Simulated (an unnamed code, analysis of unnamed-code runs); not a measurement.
**Charge state −1 of V_Li (site 2) in Li9S3N (Pm-3m)**

One charge state (−1) of a vacancy in Li9S3N (Pm-3m), run in a cell of 104 host atoms with 1 Li taken out.

Method: plane-wave PAW DFT, PBEsol; relaxation and single points of a defect supercell at fixed charge in a uniform background, in the unnamed code.

## 1. The starting structure

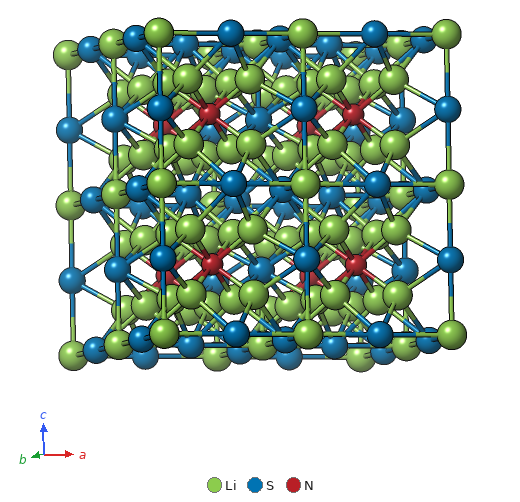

The cell as given, slightly off an axis (lithium green, sulfur blue, nitrogen red). Some periodic images of atoms are drawn too.

The cell holds 103 atoms: 71 Li, 24 S and 8 N. Cell: a = 10.909 Å, b = 10.909 Å, c = 10.909 Å, α = 90.0°, β = 90.0°, γ = 90.0°. It derives from Li9S3N (space group Pm-3m). Nearest the centre at fractional (0.750, 0.750, 0.750): Li97 at 2.67 Å, Li98 at 2.67 Å, Li99 at 2.67 Å, Li93 at 2.67 Å, Li92 at 2.67 Å, Li94 at 2.67 Å, Li95 at 2.67 Å, Li96 at 2.67 Å. The cell carries charge −1.

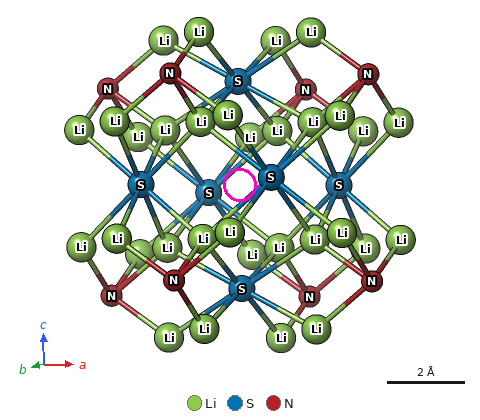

The atoms within 5 Å of the centre. A ring marks the centre wherever it is empty.

Known beforehand: the electronic dielectric constant, 4.54, and the static one, 11.18, from a response run on this crystal (DFPT, PBEsol) at that run's own cell.

The cell's shortest repeat is 10.9 Å.

## 2. Relaxation, PBEsol

Random displacements of about 0.05 Å break the site symmetry at the start, so that the relaxation can reach a distorted minimum if there is one. Forces are taken at the zone centre alone. The cell holds 1 electron more than the neutral one, with a uniform background that keeps it neutral on the whole.

File qm1.relax_smeared/input.yaml:

```yaml
crystal:
  lattice:
    - [5.45472802, 0.0, 0.0]
    - [0.0, 5.45472802, 0.0]
    - [0.0, 0.0, 5.45472802]
  atoms:
    - { symbol: Li, position: [0.78303726, 0.21696274, 0.78303726] }
    - { symbol: Li, position: [0.21696274, 0.21696274, 0.21696274] }
    - { symbol: Li, position: [0.78303726, 0.78303726, 0.78303726] }
    - { symbol: Li, position: [0.21696274, 0.78303726, 0.21696274] }
    - { symbol: Li, position: [0.78303726, 0.21696274, 0.21696274] }
    - { symbol: Li, position: [0.78303726, 0.78303726, 0.21696274] }
    - { symbol: Li, position: [0.5, 0.5, 0.5] }
    - { symbol: Li, position: [0.21696274, 0.78303726, 0.78303726] }
    - { symbol: Li, position: [0.21696274, 0.21696274, 0.78303726] }
    - { symbol: S, position: [0.5, 0.5, 0.0] }
    - { symbol: S, position: [0.0, 0.5, 0.5] }
    - { symbol: S, position: [0.5, 0.0, 0.5] }
    - { symbol: "N", position: [0.0, 0.0, 0.0] }
  supercell: [2, 2, 2]
  defects: [{ vacancy: 97 }]
total_charge: -1
basis:
  ecutwfc: 420
  xc_grid: 2
hamiltonian:
  xc: pbesol
kpoints:
  mp_grid: { grid: [1, 1, 1] }
scf:
  occupations: { method: fermi_dirac, width: 0.01 }
  max_iter: 100
output:
  forces: true
  charged_corrections: { epsilon: 4.54, static_epsilon: 11.18 }
relax:
  f_tol: 0.01
  max_steps: 80
  random_displacement: { amplitude: 0.05, seed: 4064 }
checkpoint:
  write: "../qm1.relax_smeared.run"
  compress: false
  write_wavefunctions: true
  write_every: 100000
```

On the command line:

```console
$ dft run input.yaml --threads 4 --pin off --max-ram 7536MiB --backend cpu --events-out ev --progress --plain --runs-dir out
```

Numbers of over 12 decimals in the logs are rounded to 6 here.

Output:

```text
[... repeated set-up lines and file paths are left out, and long positions are rounded to six places ...]
Engine: dft, aarch64-unknown-linux-gnu
Pseudopotentials: kind: paw
Pseudopotential: Li, paw, valence charge 3, recommended cutoff 420 eV (normal), Li.paw
Pseudopotential: S, paw, valence charge 6, recommended cutoff 420 eV (normal), S.paw
Pseudopotential: N, paw, valence charge 5, recommended cutoff 420 eV (normal), N.paw
Functional definition: PBEsol
  exchange = pbesol_x
  correlation = pbesol_c
Crystal: 103 atoms, lattice volume = 1298.402 Å³
Basis set: ecut = 420 eV, 25413 PW (Γ), exchange–correlation on 150×150×150 points (8 copies of the dense FFT grid, shifted against one another)
Bands: 302, of which v1, the nominal top of the filled ones, is band 199 counted from 1 (198 counted from 0)
Symmetry: 1 space group operations
k-points: 1
Non-local potential: Li, projectors of the file, l = 0: 3, l = 1: 2, l = 2: 1
Non-local potential: S, projectors of the file, l = 0: 2, l = 1: 2, l = 2: 2
Non-local potential: N, projectors of the file, l = 0: 2, l = 1: 2, l = 2: 1
PAW form: soft (Blöchl's): semilocal exchange-correlation on the pseudo side does not see the compensation charge
PAW frozen core: S, regenerated for the run's functional, and the local potential with it (the file was generated under x = pbe(κ = 0.804, μ = 0.219515), c = pbe(β = 0.066725))
PAW frozen core: N, regenerated for the run's functional, and the local potential with it (the file was generated under x = pbe(κ = 0.804, μ = 0.219515), c = pbe(β = 0.066725))
PAW one-centre angular grid: Li, 110 points (default); XC on 64 Gauss nodes
PAW one-centre angular grid: S, 110 points (default); XC on 64 Gauss nodes
PAW one-centre angular grid: N, 110 points (default); XC on 64 Gauss nodes
Initial density: superposition of atomic densities (neutral atoms scaled as one to the charged cell's electrons: chi_scale 0, normalization atom), corrected by the library's trained network
Initial wavefunctions: pseudopotential atomic-orbital guess
Functional: x = pbesol(κ = 0.804, μ = 0.123457), c = pbesol(β = 0.046)
SCF iter   1: F=—  HF=-38782.380625 eV  |F-HF|=—  |Δ(HF+E_count)|=         —  Δρ=7.00e-3  dr2=7.01e-1  ethr=1.77e-3  ⟨swp⟩=7.0  Hψ=1443  notcnv=0  defer=72
preconditioner: auto → Resta (q_TF=auto, 2.240 Å⁻¹)  ε∞=3.6  [insulator: Δε(μ)=2.143 eV  Ē_g=10.319 eV  σ=0.010 eV  W_gap=1.00  n_scr=250 (ndim 8)  ℏωp=16.5 eV  f_vac=0.001  D(μ)=0.00/eV (n_scr^D=0)  ε∞_Penn≈3.6]
SCF iter   2: F=—  HF=-38782.165083 eV  |F-HF|=—  |Δ(HF+E_count)|=   2.16e-1  Δρ=2.82e-3  dr2=1.18e-1  ethr=1.76e-4  ⟨swp⟩=2.0  Hψ=376  notcnv=0  defer=96
SCF iter   3: F=—  HF=-38782.132944 eV  |F-HF|=—  |Δ(HF+E_count)|=   3.21e-2  Δρ=4.78e-4  dr2=3.50e-3  ethr=2.97e-5  ⟨swp⟩=2.0  Hψ=329  notcnv=0  defer=99
SCF iter   4: F=—  HF=-38782.132833 eV  |F-HF|=—  |Δ(HF+E_count)|=   1.11e-4  Δρ=9.06e-5  dr2=2.31e-4  ethr=8.80e-7  ⟨swp⟩=2.0  Hψ=331  notcnv=0  defer=99
SCF iter   5: F=—  HF=-38782.132309 eV  |F-HF|=—  |Δ(HF+E_count)|=   5.24e-4  Δρ=2.32e-5  dr2=1.02e-5  ethr=5.79e-8  ⟨swp⟩=2.0  Hψ=395  notcnv=0  defer=99
SCF iter   6: F=-38782.132314 eV  HF=-38782.132314 eV  |F-HF|=2.18e-7  |Δ(HF+E_count)|=   4.90e-6  Δρ=5.90e-6  dr2=7.27e-7  ethr=6.28e-10  ⟨swp⟩=4.0  Hψ=797  notcnv=0
SCF 1 converged in 6 iterations: F = -38782.132314 eV  dr2 = 7.27e-7
  greatest PAW one-centre occupation: 1.000 electrons in one spin orbital (limit 2), on the Li atom at site 2 (counted from 0), in its partial waves of l = 0
relax step   1: F+E_penalty+E_count = -38782.13231447 eV  Δ(F+E_penalty+E_count) = +0.000e0 eV  max|allowed force component| = 7.577e-1 eV/Å  Δτ_max = 0.0000 Å  (6 SCF iters, dr2 threshold 2.50e-6 eV, accepted)
[... the SCF cycles and remarks between the steps are left out from here to the last step ...]
relax step   2: F+E_penalty+E_count = -38782.89857407 eV  Δ(F+E_penalty+E_count) = -7.663e-1 eV  max|allowed force component| = 2.881e-1 eV/Å  Δτ_max = 0.1314 Å  (6 SCF iters, dr2 threshold 3.59e-5 eV, accepted)
relax step   3: F+E_penalty+E_count = -38783.07213570 eV  Δ(F+E_penalty+E_count) = -1.736e-1 eV  max|allowed force component| = 4.232e-2 eV/Å  Δτ_max = 0.0880 Å  (6 SCF iters, dr2 threshold 5.19e-6 eV, accepted)
relax step   4: F+E_penalty+E_count = -38783.07461776 eV  Δ(F+E_penalty+E_count) = -2.482e-3 eV  max|allowed force component| = 1.397e-3 eV/Å  Δτ_max = 0.0121 Å  (6 SCF iters, dr2 threshold 1.12e-7 eV, accepted)
iter 1 solved again at ethr=9.52e-12 eV; its pass at ethr=3.10e-3 eV (dr2=3.79e-8 eV) is discarded
SCF iter   1: F=—  HF=-38783.074620 eV  |F-HF|=—  |Δ(HF+E_count)|=         —  Δρ=2.41e-6  dr2=4.02e-8  ethr=9.52e-12  ⟨swp⟩=2.0  Hψ=1016  notcnv=0  defer=99
iter 2 did not close the SCF: its close was put off for the readings that it lacked (scf_convergence_deferred on its scf_iter line)
SCF iter   2: F=-38783.074618 eV  HF=-38783.074618 eV  |F-HF|=6.07e-9  |Δ(HF+E_count)|=   2.56e-6  Δρ=9.80e-7  dr2=8.22e-9  ethr=9.52e-12  ⟨swp⟩=3.0  Hψ=577  notcnv=0  defer=99
iter 3 did not close the SCF: its close was put off for the readings that it lacked (scf_convergence_deferred on its scf_iter line)
SCF iter   3: F=-38783.074618 eV  HF=-38783.074618 eV  |F-HF|=3.31e-9  |Δ(HF+E_count)|=   4.66e-9  Δρ=6.51e-7  dr2=3.52e-9  ethr=2.07e-12  ⟨swp⟩=1.0  Hψ=203  notcnv=0  defer=99
iter 4 did not close the SCF: its close was put off for the readings that it lacked (scf_convergence_deferred on its scf_iter line)
SCF iter   4: F=-38783.074618 eV  HF=-38783.074618 eV  |F-HF|=1.89e-10  |Δ(HF+E_count)|=   4.07e-9  Δρ=1.61e-7  dr2=2.90e-10  ethr=1.00e-12  ⟨swp⟩=2.0  Hψ=402  notcnv=0  defer=99
iter 5 did not close the SCF: its close was put off for the readings that it lacked (scf_convergence_deferred on its scf_iter line)
SCF iter   5: F=-38783.074618 eV  HF=-38783.074618 eV  |F-HF|=0.00e0  |Δ(HF+E_count)|=  2.40e-10  Δρ=2.98e-8  dr2=8.04e-12  ethr=1.00e-12  ⟨swp⟩=1.0  Hψ=203  notcnv=0  defer=99
SCF iter   6: F=-38783.074618 eV  HF=-38783.074618 eV  |F-HF|=7.28e-12  |Δ(HF+E_count)|=    0.00e0  Δρ=1.74e-8  dr2=2.24e-12  ethr=1.00e-12  ⟨swp⟩=1.0  Hψ=509  notcnv=0
SCF 5 converged in 6 iterations: F = -38783.074618 eV  dr2 = 2.24e-12
relax step   5: F+E_penalty+E_count = -38783.07461776 eV  Δ(F+E_penalty+E_count) = -6.403e-10 eV  max|allowed force component| = 1.397e-3 eV/Å  Δτ_max = 0.0000 Å  (6 SCF iters, accepted)
NSCF: frozen V_eff on 1 k-points
the band table was solved once a step of the walk had ended and its energy, with any forces and stress, was formed, with the checks that follow a solve (1294 applications of the Hamiltonian). They found nothing against the state; [...]
SCF converged after 6 iterations
Free energy (F): -38783.074618 eV
Harris-Foulkes:  -38783.074618 eV  (|F-HF|=7.28e-12)
Internal energy: -38783.074618 eV  (E = F + TS)
E sigma→0 (E₀):  -38783.074618 eV
Fermi energy:    4.809923 eV
--- Per-component energies (eV) ---
  E_band       = -5884.901589
  E_kinetic    = 5243.358134
  E_local      = -12725.698565  (includes V_loc(G=0)·N_el)
  E_nonlocal   = -1301.492762
  E_hartree    = 3882.213505
  E_xc         = -3598.397484
  E_vxc        = -3764.916369  (∫ρ·V_xc dr)
  E_paw        = -16391.388382  (= ΣΔE_a)
  E_vpaw       = -1100.580976  (= ΣTr[D̂ρ^β])
  E_aug_tail   = 0.001948  (compensation charges beyond the density's cutoff)
  E_ewald      = -13893.382584
  E_core_change = 1.711574  (= ΣΔE_core)
  E_smearing   = -0.000000  (= −TS)
  E_closure    = -0.000000  (closes the sum)
  E_deformation_potential = -13.917275  (in the stress; not in F)
  Σ components = -38783.074618   (vs F -38783.074618, Δ=0.00e0)
--- Forces (eV/Å), atoms counted from 1 ---
  atom   1  Li     0.00019271    -0.00049254     0.00044592
  atom   2  Li     0.00017016    -0.00026819    -0.00056789
  [... 47 atoms left out ...]
  atom  50  S      0.00048952    -0.00035588    -0.00019204
  [... 41 atoms left out ...]
  atom  92  Li    -0.00013242    -0.00038687     0.00015369
  atom  93  Li    -0.00060887    -0.00104804    -0.00042119
  atom  94  Li     0.00008576     0.00008165    -0.00009763
  atom  95  Li    -0.00009056    -0.00002442     0.00010750
  atom  96  Li    -0.00008994    -0.00048564    -0.00021895
  atom  97  Li     0.00027312     0.00038900    -0.00022247
  atom  98  Li    -0.00060189     0.00026651     0.00027568
  atom  99  Li    -0.00040696    -0.00017861     0.00009998
  [... 2 atoms left out ...]
  atom 102  S      0.00014249    -0.00067501     0.00002551
  [... 1 atom left out ...]
  max |Σ_I F_I| component: 4.89e-6 eV/Å
--- Charged-cell corrections in eV (Makov–Payne, q = -1.000 e, ε = 11.180) ---
  F (periodic)     = -38783.074618  (uncorrected; the corrections below are reported, never added to it)
  E_corr1          = +0.167487  (monopole, q²α_M/2εL)
  F Makov-Payne    = -38782.907131  (F + E_corr1; no measured alignment; for a localised charge, not one spread in a band: unchecked)
  no potential alignment in this run, which stands beside a crystal: run the host's input off dft write-host-input, and read the two finished runs by dft place-levels (neither reads a slab, a wire or a sheet, whose cell leaves a vacuum)
--- Band table (eV) ---
  k-point 0: bands = ["-41.6825", "-41.6320", "-41.6320", "-41.6319", [... 294 left out ...] "11.2664", "11.2715", "11.2719", "11.2721"]
--- Relaxed structure (5 steps of the walk, 5 accepted, 0 SCFs on fresh bases) ---
  F+E_penalty+E_count = -38783.07461776 eV   max|allowed force component| = 1.397e-3 eV/Å
  atoms:
    - { symbol: Li, position: [0.391617, 0.107859, 0.391833] }
    - { symbol: Li, position: [0.107902, 0.107868, 0.108249] }
    [... 47 atoms left out ...]
    - { symbol: S, position: [0.008518, 0.749706, 0.750043] }
    [... 41 atoms left out ...]
    - { symbol: Li, position: [0.884646, 0.614867, 0.884906] }
    - { symbol: Li, position: [0.614943, 0.614922, 0.615179] }
    - { symbol: Li, position: [0.884651, 0.884594, 0.884932] }
    - { symbol: Li, position: [0.614909, 0.884574, 0.615142] }
    - { symbol: Li, position: [0.884629, 0.614861, 0.615165] }
    - { symbol: Li, position: [0.884626, 0.884563, 0.615171] }
    - { symbol: Li, position: [0.614949, 0.884542, 0.884900] }
    - { symbol: Li, position: [0.614944, 0.614842, 0.884923] }
    [... 2 atoms left out ...]
    - { symbol: S, position: [0.749761, 0.490980, 0.750036] }
    [... 1 atom left out ...]
```

The job ended after 37 s (4 threads of Arm Neoverse V2, shared host; peak memory 1.5 GiB).

Relaxation path:

```csv
step,energy less that of the first step (eV),largest force component (eV/Å)
1,0.0000,0.7577
2,-0.7663,0.2881
3,-0.9398,0.0423
4,-0.9423,0.0014
5,-0.9423,0.0014
```

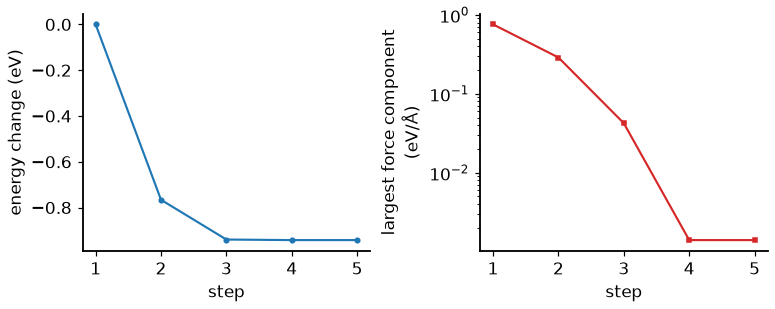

Energy and largest force along the relaxation.

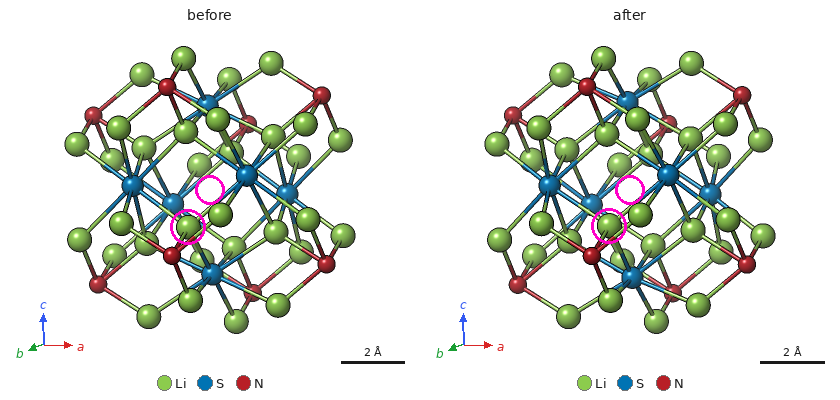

Before and after: the atoms that start within 5 Å of the centre. Li93, which moves most, is ringed if it is among them. A ring with no atom in it marks the empty centre.

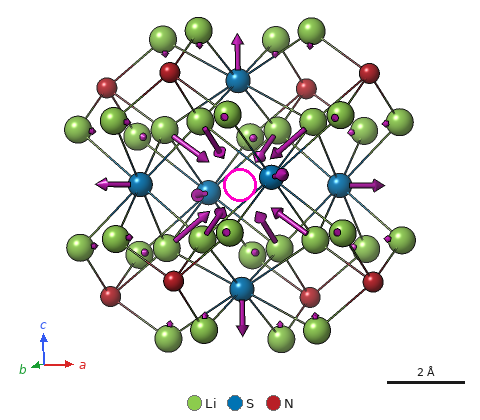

Displacements in the relaxation from the typed sites near the centre, exaggerated, the mean shift taken out; the longest in the cell stands for 0.13 Å. A ring marks the centre wherever it is empty.

The atoms that moved most (Å, from the sites as typed, ahead of the random displacement, the mean shift of all atoms taken out):

```
atom      dx      dy      dz  length
Li93   0.073   0.073   0.073   0.127
Li98   0.073  -0.073  -0.073   0.126
Li96  -0.073   0.073   0.073   0.126
Li99   0.073   0.073  -0.072   0.126
Li97  -0.073  -0.073   0.073   0.126
Li92  -0.072   0.073  -0.073   0.126
Li95   0.073  -0.073   0.072   0.126
Li94  -0.072  -0.072  -0.072   0.125
```

The largest force component ends at 0.0014 eV/Å, within the tolerance of 0.01 eV/Å. The energy fell by 0.94 eV, counted from the randomly displaced start.

The atoms nearest to the centre after the run:

```
atom  distance (Å)
Li97         2.545
Li94         2.546
Li98         2.548
Li95         2.548
Li96         2.548
Li92         2.549
Li93         2.551
Li99         2.552
```

(Continued in part 2 of 2.)

[Logs are printed without paths, hosts, clocks, repeated set-up lines and the standing remarks that a program may print on its own settings, such as how far it seeks lower states.]

[Hosts, paths, dates, database ids (printed as entryN), source tags and the programs' standing remarks are cut or masked in the printed files.]

[A defect's name tells the site on which it was built; relaxed atoms can leave that site.]

[For some hosts the program warned that the k-mesh of the response run may be too coarse for force constants and the static dielectric constant; such warnings are not shown here.]
